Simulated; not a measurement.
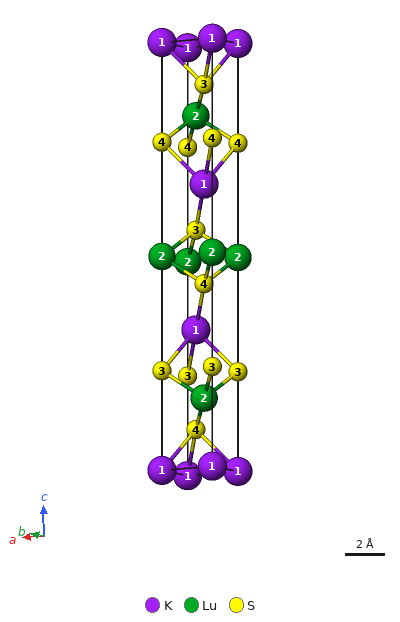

**Figure 1.** The structure as given in the input (ball-and-stick view of the cell 3 times as large as that of the calculation, set on its symmetry axes, seen at an oblique angle; atoms are numbered from 1 in the order of the input). Near neighbours in the crystal (not all of them lie inside the picture): K has 6 S at 3.19 Å; Lu has 6 S at 2.72 Å; S has 3 K at 3.19 Å and 3 Lu at 2.72 Å.

# KLuS$_{2}$: band-structure calculation

The run: band-structure calculation of KLuS$_{2}$ (R-3m, 4 atoms in the cell). Method and program: DFT PBE, scalar-relativistic, plane waves, PAW, no spin polarisation.

The structure derives from an entry of the Crystallography Open Database. Figures and captions count atoms from 1; the log counts them from 0 in places.

Input file
```yaml
crystal:
  lattice:
    - [1.9865579261, 1.1469397534, 7.3496772893]
    - [-1.9865579261, 1.1469397534, 7.3496772893]
    - [0.0, -2.2938795067, 7.3496772893]
  atoms:
    - { symbol: K, position: [0.0, 0.0, 0.0] }
    - { symbol: Lu, position: [0.5, 0.5, 0.5] }
    - { symbol: S, position: [0.2328922231, 0.2328922231, 0.2328922231] }
    - { symbol: S, position: [0.7671077769, 0.7671077769, 0.7671077769] }
basis:
  ecutwfc: 420
kpoints:
  mp_grid: { grid: [9, 9, 9] }
  band_path:
    path:
      - [[0.0, 0.0, 0.0], [0.5, 0.5, 0.5], [0.81709829, 0.18290171, 0.5]]
      - [[0.5, -0.18290171, 0.18290171], [0.5, 0.0, 0.0], [0.0, 0.0, 0.0], [0.34145085, -0.34145085, 0.0]]
      - [[0.65854915, 0.0, 0.34145085], [0.5, 0.0, 0.5], [0.0, 0.0, 0.0]]
    npoints: 14
hamiltonian:
  xc: pbe
scf:
  occupations: { method: gaussian, width: 0.02 }
  n_extra_bands: 10
output:
  forces: true
  stress: true
  eigenvalues: true
  populations: true
  dos: { projected: true, de: 0.02, nscf_kmesh: { grid: [14, 14, 14] } }
  bader: true
  write_density: true
  write_potential: true
  elf: true
  volumetric_format: npy
```

Command:
```bash
dft run input.yaml --threads 2 --pin off --max-ram 5120MiB --backend cpu --events-out ev --progress --plain --runs-dir out
```

The program's output
```
basis.fft_grid_basis auto: the FFT boxes are laid along the combinations [[1, -1, 0], [0, 1, 0], [0, -1, 1]] of the cell's own vectors, 3.973, 7.699 and 3.973 Å long. The dense box has 27×54×27 points. Along the cell's own vectors, as sized, it would have 54×54×54, 4.00 times as many. Of the 12 symmetry operations that the crystal satisfies within crystal.symmetry.tolerance (time reversal apart; of a slab, those that keep its plane) the dense box along the cell's own vectors carries 12, and the one as laid loses 8 of those. basis.fft_grid_basis: typed keeps the cell's own vectors: state it where this run's energies or levels are differenced outside the engine with another run's, or held beside a run that keeps those vectors. Those combinations have planes normal to reciprocal vector 3, as the cell's own vectors have. Each planar average written beside output.write_density, output.write_potential has a row for each plane of the box: 27. The volumetric files lie along those combinations, not along the cell's own vectors: a cube or XSF file states them, and fields.json those of NumPy files.
Lu: projections on atomic orbitals take those of the free atom [Kr 4d10] 4f14 5s2 5p6 5d1 6s2, of charge +0.00 (hamiltonian.pseudopotentials.projection_atoms); the dataset's partial waves leave at most 5.1e-5 of an orbital's norm unspanned inside its sphere
scf.n_extra_bands = 10 over 23 filled bands (N_el = 46.0): the run solves 33 bands
Engine: dft, x86_64-unknown-linux-gnu
Pseudopotentials: kind: paw
Pseudopotential: K, paw, valence charge 9, recommended cutoff 420 eV (normal), K.paw
Pseudopotential: Lu, paw, valence charge 25, recommended cutoff 420 eV (normal), Lu.paw
Pseudopotential: S, paw, valence charge 6, recommended cutoff 420 eV (normal), S.paw
Functional definition: PBE
  parameter kappa = 0.804
  parameter beta = 0.06672455060314922
  exchange = pbe_x(kappa = kappa, mu = beta*pi^2/3)
  correlation = pbe_c(beta = beta)
Crystal: 4 atoms, lattice volume = 100.476 Å³
Basis set: ecut = 420 eV, 1987 PW (Γ), FFT grids on a1−a2, a2, −a2+a3, exchange–correlation on 54×108×54 points (8 copies of the dense FFT grid, shifted against one another)
Bands: 33, of which v1, the nominal top of the filled ones, is band 23 counted from 1 (22 counted from 0)
Symmetry: 12 space group operations
Space group: R-3m (ITA 166), of the structure as read, at distance tolerance 4.6e-5 Å
k-points: 85 of 729
Non-local potential: K, projectors of the file, l = 0: 3, l = 1: 2, l = 2: 2
Non-local potential: Lu, projectors of the file, l = 0: 3, l = 1: 2, l = 2: 2, l = 3: 3
Non-local potential: S, projectors of the file, l = 0: 2, l = 1: 2, l = 2: 2
PAW form: soft (Blöchl's): semilocal exchange-correlation on the pseudo side does not see the compensation charge
PAW one-centre angular grid: K, 110 points (default); XC on 64 Gauss nodes
PAW one-centre angular grid: Lu, 590 points (default); XC on 64 Gauss nodes
PAW one-centre angular grid: S, 110 points (default); XC on 64 Gauss nodes
Initial density: superposition of atomic densities (neutral atoms: chi_scale 0, normalization atom), corrected by the library's trained network
Initial wavefunctions: pseudopotential atomic-orbital guess
Functional: x = pbe(κ = 0.804, μ = 0.2195149727645171), c = pbe(β = 0.06672455060314922)
SCF iter   1: F=—  HF=-18081.770232 eV  |F-HF|=—  |Δ(HF+E_count)|=         —  Δρ=7.13e-4  dr2=6.35e-4  ethr=1.77e-3  ⟨swp⟩=6.7  Hψ=15061  notcnv=0  defer=26
preconditioner: auto → Resta (q_TF=auto, 2.395 Å⁻¹)  ε∞=4.8  [insulator: Δε(μ)=2.366 eV  Ē_g=11.424 eV  σ=0.020 eV  W_gap=1.00  n_scr=28 (ndim 8)  ℏωp=22.2 eV  f_vac=0.066  D(μ)=0.00/eV (n_scr^D=0)  ε∞_Penn≈4.8]
SCF iter   2: F=—  HF=-18081.768392 eV  |F-HF|=—  |Δ(HF+E_count)|=   1.84e-3  Δρ=4.06e-4  dr2=1.39e-4  ethr=1.38e-6  ⟨swp⟩=3.2  Hψ=8582  notcnv=0  defer=240
SCF iter   3: F=—  HF=-18081.768308 eV  |F-HF|=—  |Δ(HF+E_count)|=   8.33e-5  Δρ=2.55e-4  dr2=7.77e-5  ethr=3.03e-7  ⟨swp⟩=3.0  Hψ=4953  notcnv=0  defer=240
SCF iter   4: F=—  HF=-18081.768349 eV  |F-HF|=—  |Δ(HF+E_count)|=   4.12e-5  Δρ=1.18e-4  dr2=1.68e-5  ethr=1.69e-7  ⟨swp⟩=2.4  Hψ=4009  notcnv=0  defer=240
SCF iter   5: F=—  HF=-18081.768355 eV  |F-HF|=—  |Δ(HF+E_count)|=   5.75e-6  Δρ=4.41e-5  dr2=1.84e-6  ethr=3.64e-8  ⟨swp⟩=2.0  Hψ=4371  notcnv=0  defer=240
SCF iter   6: F=-18081.768356 eV  HF=-18081.768355 eV  |F-HF|=3.13e-8  |Δ(HF+E_count)|=   3.46e-7  Δρ=8.01e-6  dr2=5.59e-8  ethr=2.17e-10  ⟨swp⟩=15.6  Hψ=30626  notcnv=0
SCF 1 converged in 6 iterations: F = -18081.768356 eV  dr2 = 5.59e-8
  greatest PAW one-centre occupation: 0.998 electrons in one spin orbital (limit 2), on the Lu atom at site 1 (counted from 0), in its partial waves of l = 0
```

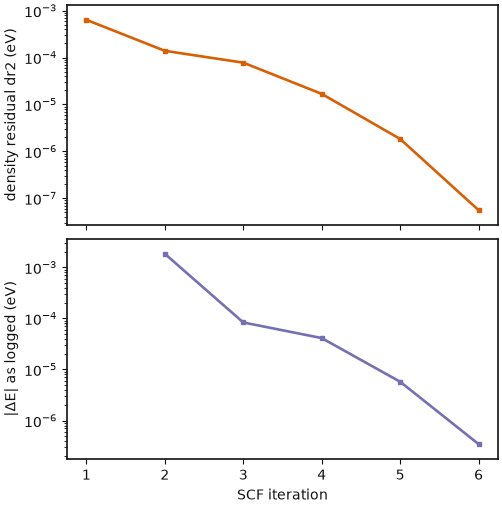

**Figure 2.** Convergence of the self-consistent field: density residual dr2 and size of the energy change against the SCF iteration. The residual falls at every step.

```
NSCF: frozen V_eff on 101 k-points
NSCF: frozen V_eff on 288 k-points
SCF converged after 6 iterations
Free energy (F): -18081.768356 eV
Harris-Foulkes:  -18081.768355 eV  (|F-HF|=3.13e-8)
Internal energy: -18081.768356 eV  (E = F + TS)
E sigma→0 (E₀):  -18081.768356 eV
Fermi energy:    8.016184 eV
--- Per-component energies (eV) ---
  E_band       = -200.963599
  E_kinetic    = 887.553023
  E_local      = -9621.788842  (includes V_loc(G=0)·N_el)
  E_nonlocal   = 644.999811
  E_hartree    = 4086.881190
  E_xc         = -549.949465
  E_vxc        = -601.132167  (∫ρ·V_xc dr)
  E_paw        = -9355.914716  (= ΣΔE_a)
  E_vpaw       = 315.646216  (= ΣTr[D̂ρ^β])
  E_aug_tail   = 0.000032  (compensation charges beyond the density's cutoff)
  E_ewald      = -4173.549388
  E_smearing   = -0.000000  (= −TS)
  E_closure    = 0.000000  (closes the sum)
  Σ components = -18081.768356   (vs F -18081.768356, Δ=0.00e0)
--- Forces (eV/Å), atoms counted from 1 ---
  atom   1  K     -0.00000000     0.00000000    -0.00000000
  atom   2  Lu    -0.00000000    -0.00000000     0.00000000
  atom   3  S      0.00000000    -0.00000000    -0.00004697
  atom   4  S     -0.00000000     0.00000000     0.00004697
  max |Σ_I F_I| component: 4.86e-30 eV/Å
--- Stress (GPa, compression-positive) ---
        0.001773       0.000000      -0.000000
        0.000000       0.001773      -0.000000
       -0.000000      -0.000000       0.001568
  P = ⅓ Tr σ = 0.0017 GPa (0.017 kbar)
--- Band table (eV; the first three rows and the last of 85) ---
  k-point 0: bands = ["-48.1879", "-22.3140", "-18.9239", "-18.8173", "-18.8173", "-5.9788", "-5.7414", "-5.7414", "-4.8895", "-3.7307", "3.0447", "3.0447", "3.0593", "3.0813", "3.0994", "3.0994", "3.1301", "3.5506", "5.1448", "5.1448", "6.5047", "6.8273", "6.8273", "10.3538", "10.5694", "10.5694", "10.5921", "12.3819", "12.5819", "12.5819", "13.6456", "14.8436", "14.8436"]
  k-point 1: bands = ["-48.1876", "-22.3110", "-18.9209", "-18.8316", "-18.8204", "-5.9589", "-5.7939", "-5.7490", "-4.7772", "-3.7638", "3.0427", "3.0485", "3.0635", "3.0826", "3.0893", "3.0990", "3.1239", "3.6945", "4.9712", "5.1859", "6.2536", "6.5461", "6.6656", "10.4008", "10.6331", "10.8408", "11.0702", "12.1009", "12.6369", "13.2992", "13.6438", "14.6719", "14.8247"]
  k-point 2: bands = ["-48.1867", "-22.3035", "-18.9136", "-18.8674", "-18.8283", "-5.9183", "-5.8936", "-5.7682", "-4.5123", "-3.8374", "3.0405", "3.0578", "3.0678", "3.0813", "3.0873", "3.0982", "3.1104", "3.9993", "4.6655", "5.2785", "5.2977", "6.3341", "6.4617", "10.0637", "11.1526", "11.4355", "11.8024", "12.4245", "12.8667", "12.9842", "14.1168", "14.8262", "15.0875"]
  k-point 84: bands = ["-48.1876", "-22.3111", "-18.9208", "-18.8316", "-18.8204", "-6.0322", "-5.7876", "-5.7491", "-4.4921", "-4.0043", "3.0416", "3.0480", "3.0485", "3.0825", "3.0925", "3.0989", "3.1240", "4.0543", "4.8149", "5.2204", "6.0559", "6.2835", "6.5953", "10.3097", "10.8769", "10.9652", "11.6925", "12.2254", "12.9489", "13.0166", "13.6194", "14.2315", "14.4747"]
--- Löwdin populations: 4 sites ---
  site symbol       q [e]
     0      K      8.2589
     1     Lu     24.3700
     2      S      6.6190
     3      S      6.6190
  spilling = 0.002891 (of n_electrons = 46.000000)
--- Bader charges: 4 sites ---
  site symbol  charge [e]  shift [e]
     0      K      0.7901     0.0000
     1     Lu      1.9282     0.0003
     2      S     -1.3591     0.0001
     3      S     -1.3591     0.0001
  estimated error of the sums over rays = 4.0e-4 e
```

File bader_charges.tsv
```
# site	symbol	x_ang	y_ang	z_ang	partial_charge_e	electrons	volume_ang3	relative_density_drop	shared_charge_e	partial_wave_shift_e
# quadrature_error_electrons = 4.0e-4
0	K	0.0000	0.0000	0.0000	0.79007	18.20993	21.24	-	0.79007	0.00000
1	Lu	0.0000	0.0000	11.0245	1.92818	69.07182	14.49	-	1.92818	0.00028
2	S	0.0000	0.0000	5.1350	-1.35912	17.35912	32.37	-	-1.35912	0.00014
3	S	0.0000	0.0000	16.9140	-1.35912	17.35912	32.37	-	-1.35912	0.00014
```

File populations.tsv
```
# site	symbol	l	j	q
# orbitals = lowdin
# n_electrons = 46.000000
# spilling = 0.002891
# projection_atom_Lu: [Kr 4d10] 4f14 5s2 5p6 5d1 6s2
0	K	0_3S	-	1.984920
0	K	0_4S	-	0.288288
0	K	1_3P	-	5.985662
1	Lu	0_5S	-	1.988462
1	Lu	0_6S	-	0.497146
1	Lu	1_5P	-	5.994474
1	Lu	2_5D	-	1.895740
1	Lu	3_4F	-	13.994221
2	S	0_3S	-	1.689363
2	S	1_3P	-	4.929677
3	S	0_3S	-	1.689363
3	S	1_3P	-	4.929677
```

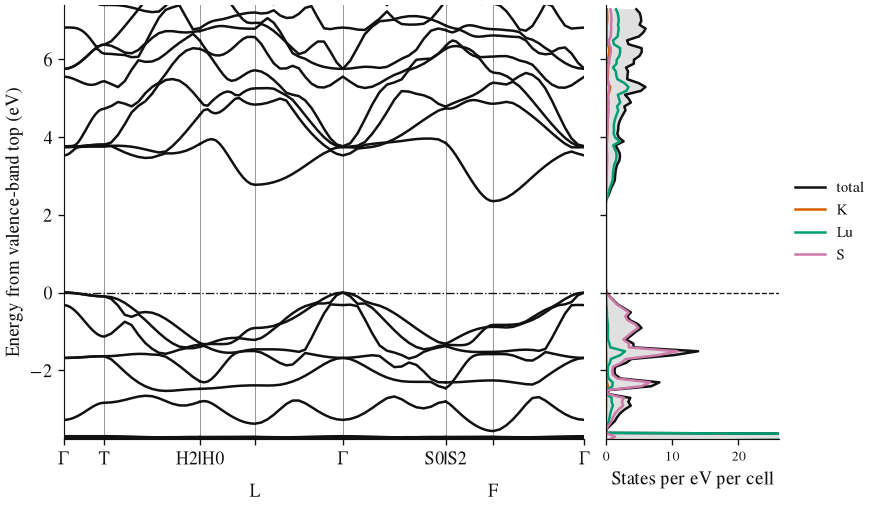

**Figure 3.** Band structure along Γ–T–H2|H0–L–Γ–S0|S2–F–Γ and density of states (projected on Löwdin-orthogonalised atomic shells), with energies from the valence-band top. There is a gap of 2.35 eV on this path, indirect, from Γ to F.

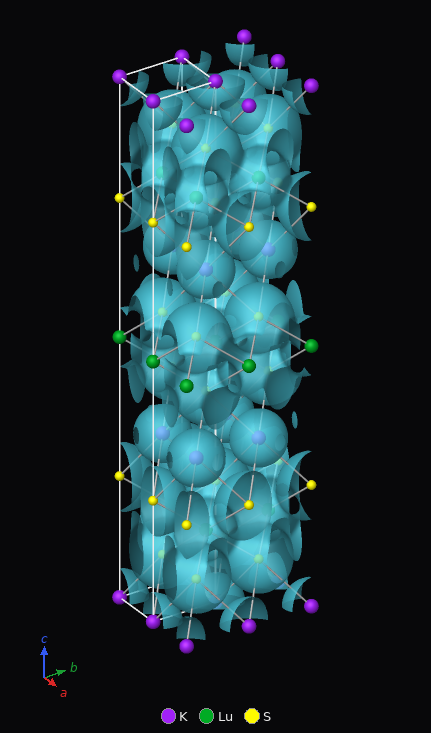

**Figure 4.** Isosurface of the valence charge density (pseudo) at 0.15 e/Å³ (cyan), seen slightly off an axis. Sticks mark near contacts. The outline is the cell set on symmetry axes. At this value the density is joined into sheets; it holds about 90 % of the electrons treated as valence (semicore included). It is pinched off along the K–S (3.19 Å) contacts. On the grid the lowest density along these lines, outside the cores, is 0.31 e/Å³ (Lu–S, 2.72 Å) and 0.09 e/Å³ (K–S, 3.19 Å). Core electrons are frozen (PAW), so the fields are smoothed inside the atomic spheres.

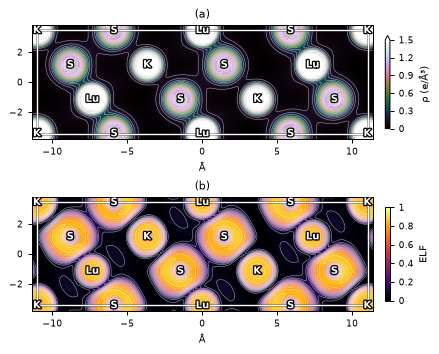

**Figure 5.** (a) valence electron density; (b) ELF on the (110) plane of the conventional cell. The section cuts through K, Lu and S sites. Lu–S (2.72 Å): ρ is about 0.31 e/Å³ halfway; the ELF is about 0.30 at the midpoint. Away from the nuclei the density in this plane falls to 0.009 e/Å³ at its lowest. The strong features right at K and Lu lie inside the PAW spheres (semicore, d or f shells) and say nothing about bonding.

Results in brief

| quantity | value |
| --- | --- |
| outcome | converged |
| space group (tolerance 0.01 Å) | R-3m (166) |
| electrons treated | 46 |
| free energy | −18081.7684 eV |
| Fermi energy | 8.016 eV |
| gap on the k-point mesh | 2.38 eV |
| gap on the band path | 2.35 eV |
| pressure | 0.00 GPa |
| largest force (length of the vector) | under 0.001 eV/Å |
| hardware | 2 threads of an x86-64 CPU, shared host |
| wall time | 1.7 min (CPU time 2.6 min) |
| peak memory | 0.79 GiB |
